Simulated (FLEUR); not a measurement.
## Energy of Tc along an even scaling of the cell

System: Tc (P6₃/mmc, 2 atoms in the cell).
Method: Kohn-Sham DFT of a periodic cell, PBE, all-electron, no spin polarisation (FLEUR MaX-R8.1 (later development tree)).

The 7 runs differ only in the geometry, by an even scaling of the cell at fixed fractional positions. The structure derives from an entry of the Crystallography Open Database.

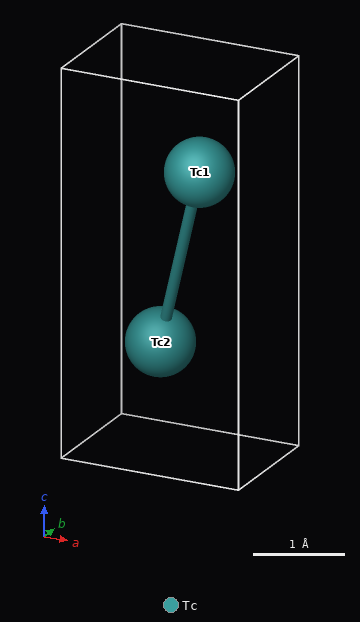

Figure 1. The structure of run 4 (ball-and-stick view of the cell of the calculation, seen slightly off an axis; atoms are numbered from 1 in the order of the input).

### Input of run 4
```
<?xml version="1.0" encoding="UTF-8" standalone="no"?>
<fleurInput fleurInputVersion="0.39">
   <comment>
      Tc                                                                                                  
   </comment>
   <calculationSetup>
      <cutoffs Kmax="4.26" Gmax="13.2" GmaxXC="13.2" numbands="0"/>
      <scfLoop itmax="60" minDistance="0.00001" maxIterBroyd="15" imix="Anderson" alpha="0.05" precondParam="0.0" spinf="2.0" sdNocoIR="T"/>
      <coreElectrons ctail="T" frcor="F" kcrel="0" coretail_lmax="0"/>
      <xcFunctional name="pbe" relativisticCorrections="F"/>
      <magnetism jspins="1"/>
      <soc l_soc="F" theta="0.0" phi="0.0" spav="F"/>
      <expertModes spex="0" secvar="F"/>
      <geometryOptimization l_f="T" forcealpha="1.0" forcemix="BFGS" epsdisp="0.0005" epsforce="0.0002"/>
      <ldaU l_linMix="F" mixParam="0.05" spinf="1.0"/>
   </calculationSetup>
   <cell>
      <bzIntegration valenceElectrons="30.0" mode="hist" fermiSmearingEnergy="0.00183747">
         <kPointListSelection listName="default-1"/>
         <!-- k-points included here -->
         <xi:include xmlns:xi="http://www.w3.org/2001/XInclude" href="kpts.xml"> </xi:include>
      </bzIntegration>
      <!-- symmetry operations included here -->
      <xi:include xmlns:xi="http://www.w3.org/2001/XInclude" href="sym.xml"> </xi:include>
      <bulkLattice scale="1.0">
         <bravaisMatrix>
            <row-1>    5.1778495814039998     0.0000000000000000     0.0000000000000000</row-1>
            <row-2>   -2.5889247907019999     4.4841492745283826     0.0000000000000000</row-2>
            <row-3>    0.0000000000000000     0.0000000000000000     8.3110154959907998</row-3>
         </bravaisMatrix>
      </bulkLattice>
   </cell>
   <atomSpecies>
      <species name="Technetium (Tc)" element="Tc" atomicNumber="43">
         <mtSphere radius="2.3" gridPoints="783" logIncrement="0.016"/>
         <atomicCutoffs lmax="9" lnonsphr="7"/>
         <electronConfig flipSpins="F">
            <coreConfig>(1s1/2) (2s1/2) (2p1/2) (2p3/2) (3s1/2) (3p1/2) (3p3/2) (3d3/2) (3d5/2)</coreConfig>
            <valenceConfig>(4s1/2) (4p1/2) (4p3/2) (5s1/2) (4d3/2) (4d5/2)</valenceConfig>
            <stateOccupation state="(4d3/2)" spinUp="1.000000" spinDown="1.000000"/>
            <stateOccupation state="(4d5/2)" spinUp="1.500000" spinDown="1.500000"/>
         </electronConfig>
         <energyParameters s="5" p="5" d="4" f="4"/>
         <lo type="SCLO" l="0" n="4" eDeriv="0"/>
         <lo type="SCLO" l="1" n="4" eDeriv="0"/>
         <lo type="SCLO" l="1" n="4" eDeriv="1"/>
         <lo type="SCLO" l="2" n="4" eDeriv="2"/>
         <lo type="SCLO" l="3" n="4" eDeriv="2"/>
      </species>
   </atomSpecies>
   <atomGroups>
      <atomGroup species="Technetium (Tc)">
         <relPos label="                   1">-1.000/3.000 1.000/3.000 -1.000/4.000</relPos>
         <relPos label="                   2">1.000/3.000 -1.000/3.000 1.000/4.000</relPos>
         <force calculate="T" relaxXYZ="TTT"/>
      </atomGroup>
   </atomGroups>
   <output dos="F" band="F" slice="F">
      <checks vchk="F" cdinf="F"/>
      <bandDOS minEnergy="-.5*Htr" maxEnergy="0.5*Htr" sigma="0.015" storeEVData="T"/>
      <vacuumDOS vacdos="F" integ="F" star="F" nstars="0" locx1="0.0" locy1="0.0" locx2="0.0" locy2="0.0" nstm="0" tworkf="0.0"/>
      <unfoldingBand unfoldBand="F" supercellX="1" supercellY="1" supercellZ="1"/>
      <plotting iplot="0" polar="F">
         <plot TwoD="T" vec1="  1.0  0.0  0.0" vec2="  0.0  1.0  0.0" vec3="  0.0  0.0  1.0" zero="  0.0  0.0  0.0" file="plot"/>
      </plotting>
      <chargeDensitySlicing numkpt="0" minEigenval="0.0" maxEigenval="0.0" nnne="0" pallst="F"/>
      <specialOutput eonly="F"/>
      <moessbauerParams electricFieldGradient="T" isomerShift="T" coreHyperfine="T" valenceHyperfine="T"/>
      <magneticCircularDichroism mcd="F" energyLo="-10.0" energyUp="0.0"/>
   </output>
  <!-- We include the file relax.xml here to enable relaxations (see documentation) -->
  <xi:include xmlns:xi="http://www.w3.org/2001/XInclude" href="relax.xml"> <xi:fallback/> </xi:include>
</fleurInput>
```

Command:
```bash
inpgen -f crystal.txt -profile fastHighL; fleur_MPI
```

Run 6 has the same physical settings and fractional positions; its lattice vectors (Å) are:
```
   2.776057    0.000000    0.000000
  -1.388028    2.404136    0.000000
   0.000000    0.000000    4.455875
```

### Results, with one run withheld

| run | volume per atom (Å³) | free energy per atom, from the lowest run given (meV) |
| --- | --- | --- |
| 1 | 13.440 | 71.89 |
| 2 | 13.726 | 34.53 |
| 3 | 14.011 | 11.02 |
| 4 | 14.297 | 0.00 |
| 5 | 14.583 | 0.11 |
| 6 | 14.869 | ? |
| 7 | 15.155 | 29.42 |

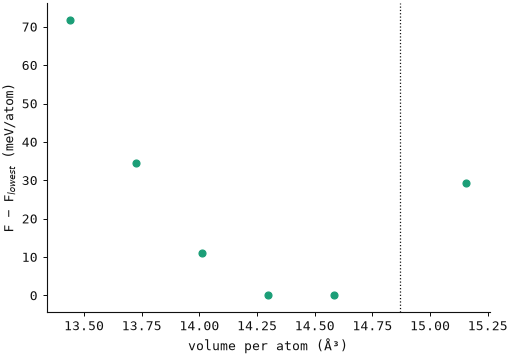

Figure 2. Free energy per atom of the runs given; the dotted line marks run 6.

Estimate the energy of run 6 from the others.

A cubic polynomial in V^(−2/3) (the Birch–Murnaghan form), fitted to the 6 runs given, misses them by at most 0.04 meV per atom. With x = V^(−2/3) − 0.17066 Å⁻², it reads F = 2.9537 + 4264 x + 1.077e+06 x² + 1.4788e+06 x³ (meV per atom). At run 6 it gives 10.26 meV per atom, and the run itself gives 10.32. The fit has its minimum at 14.436 Å³ per atom, where V d²F/dV² gives 300 GPa. Cell shape and fractional positions are held, so this is the stiffness under even scaling; the relaxed bulk modulus wasn't computed.

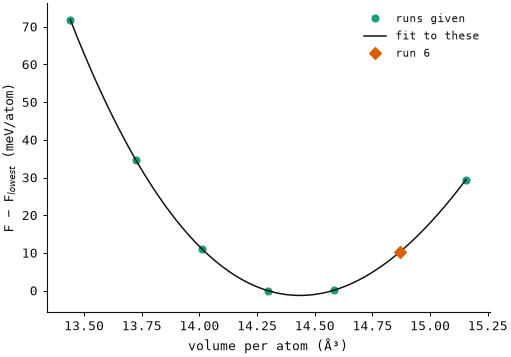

Figure 3. The fit and the withheld run.

### Output (run 6)
```
Welcome to FLEUR        (www.flapw.de)
      MaX-Release 8.1          (www.max-centre.eu)

 ========== k-point set info ==========
 Selected k-point list: default-1
 k-point list type: mesh
 11 x 11 x 6
 Number of k points: 64

 ------------Calculation Setup---------------------------
 Number of MPI-tasks      :            1
 Number of PE/node        :            1
 Number of OMP-threads    :            1
 Most efficient MPI parallelization for:
           1           2           4           8          16          32          64
 Additional eigenvalue parallelization possible
 Number of basis functions:          346
 Approximate size of matrices (H+S) per k-point:         0.002 GB
 --------------------------------------------------------

 Iteration:     1   Distance:       8.20096152 me/bohr^3

 Iteration:     2   Distance:       7.31552507 me/bohr^3

 Iteration:     3   Distance:       2.36896384 me/bohr^3

 Iteration:     4   Distance:       0.76156587 me/bohr^3

 Iteration:     5   Distance:       0.45152792 me/bohr^3

 Iteration:     6   Distance:       0.08939185 me/bohr^3

 Iteration:     7   Distance:       0.05342305 me/bohr^3

 Iteration:     8   Distance:       0.00761757 me/bohr^3

 Iteration:     9   Distance:       0.00460808 me/bohr^3

 Iteration:    10   Distance:       0.00109327 me/bohr^3

 Iteration:    11   Distance:       0.00015973 me/bohr^3

 Iteration:    12   Distance:       0.00010388 me/bohr^3

 Iteration:    13   Distance:       0.00000886 me/bohr^3

 ********************************************************************
 Run finished successfully
 Stop message:
   all done
 ********************************************************************
```

Wall times with 2 atoms in the input: PBE equation of state (6 runs), 25 to 29 s each; PBE single point, 45 s. They ran on one thread of Arm Neoverse V1. Each time covers all that its run computed. The hosts were shared, so the times are rough.
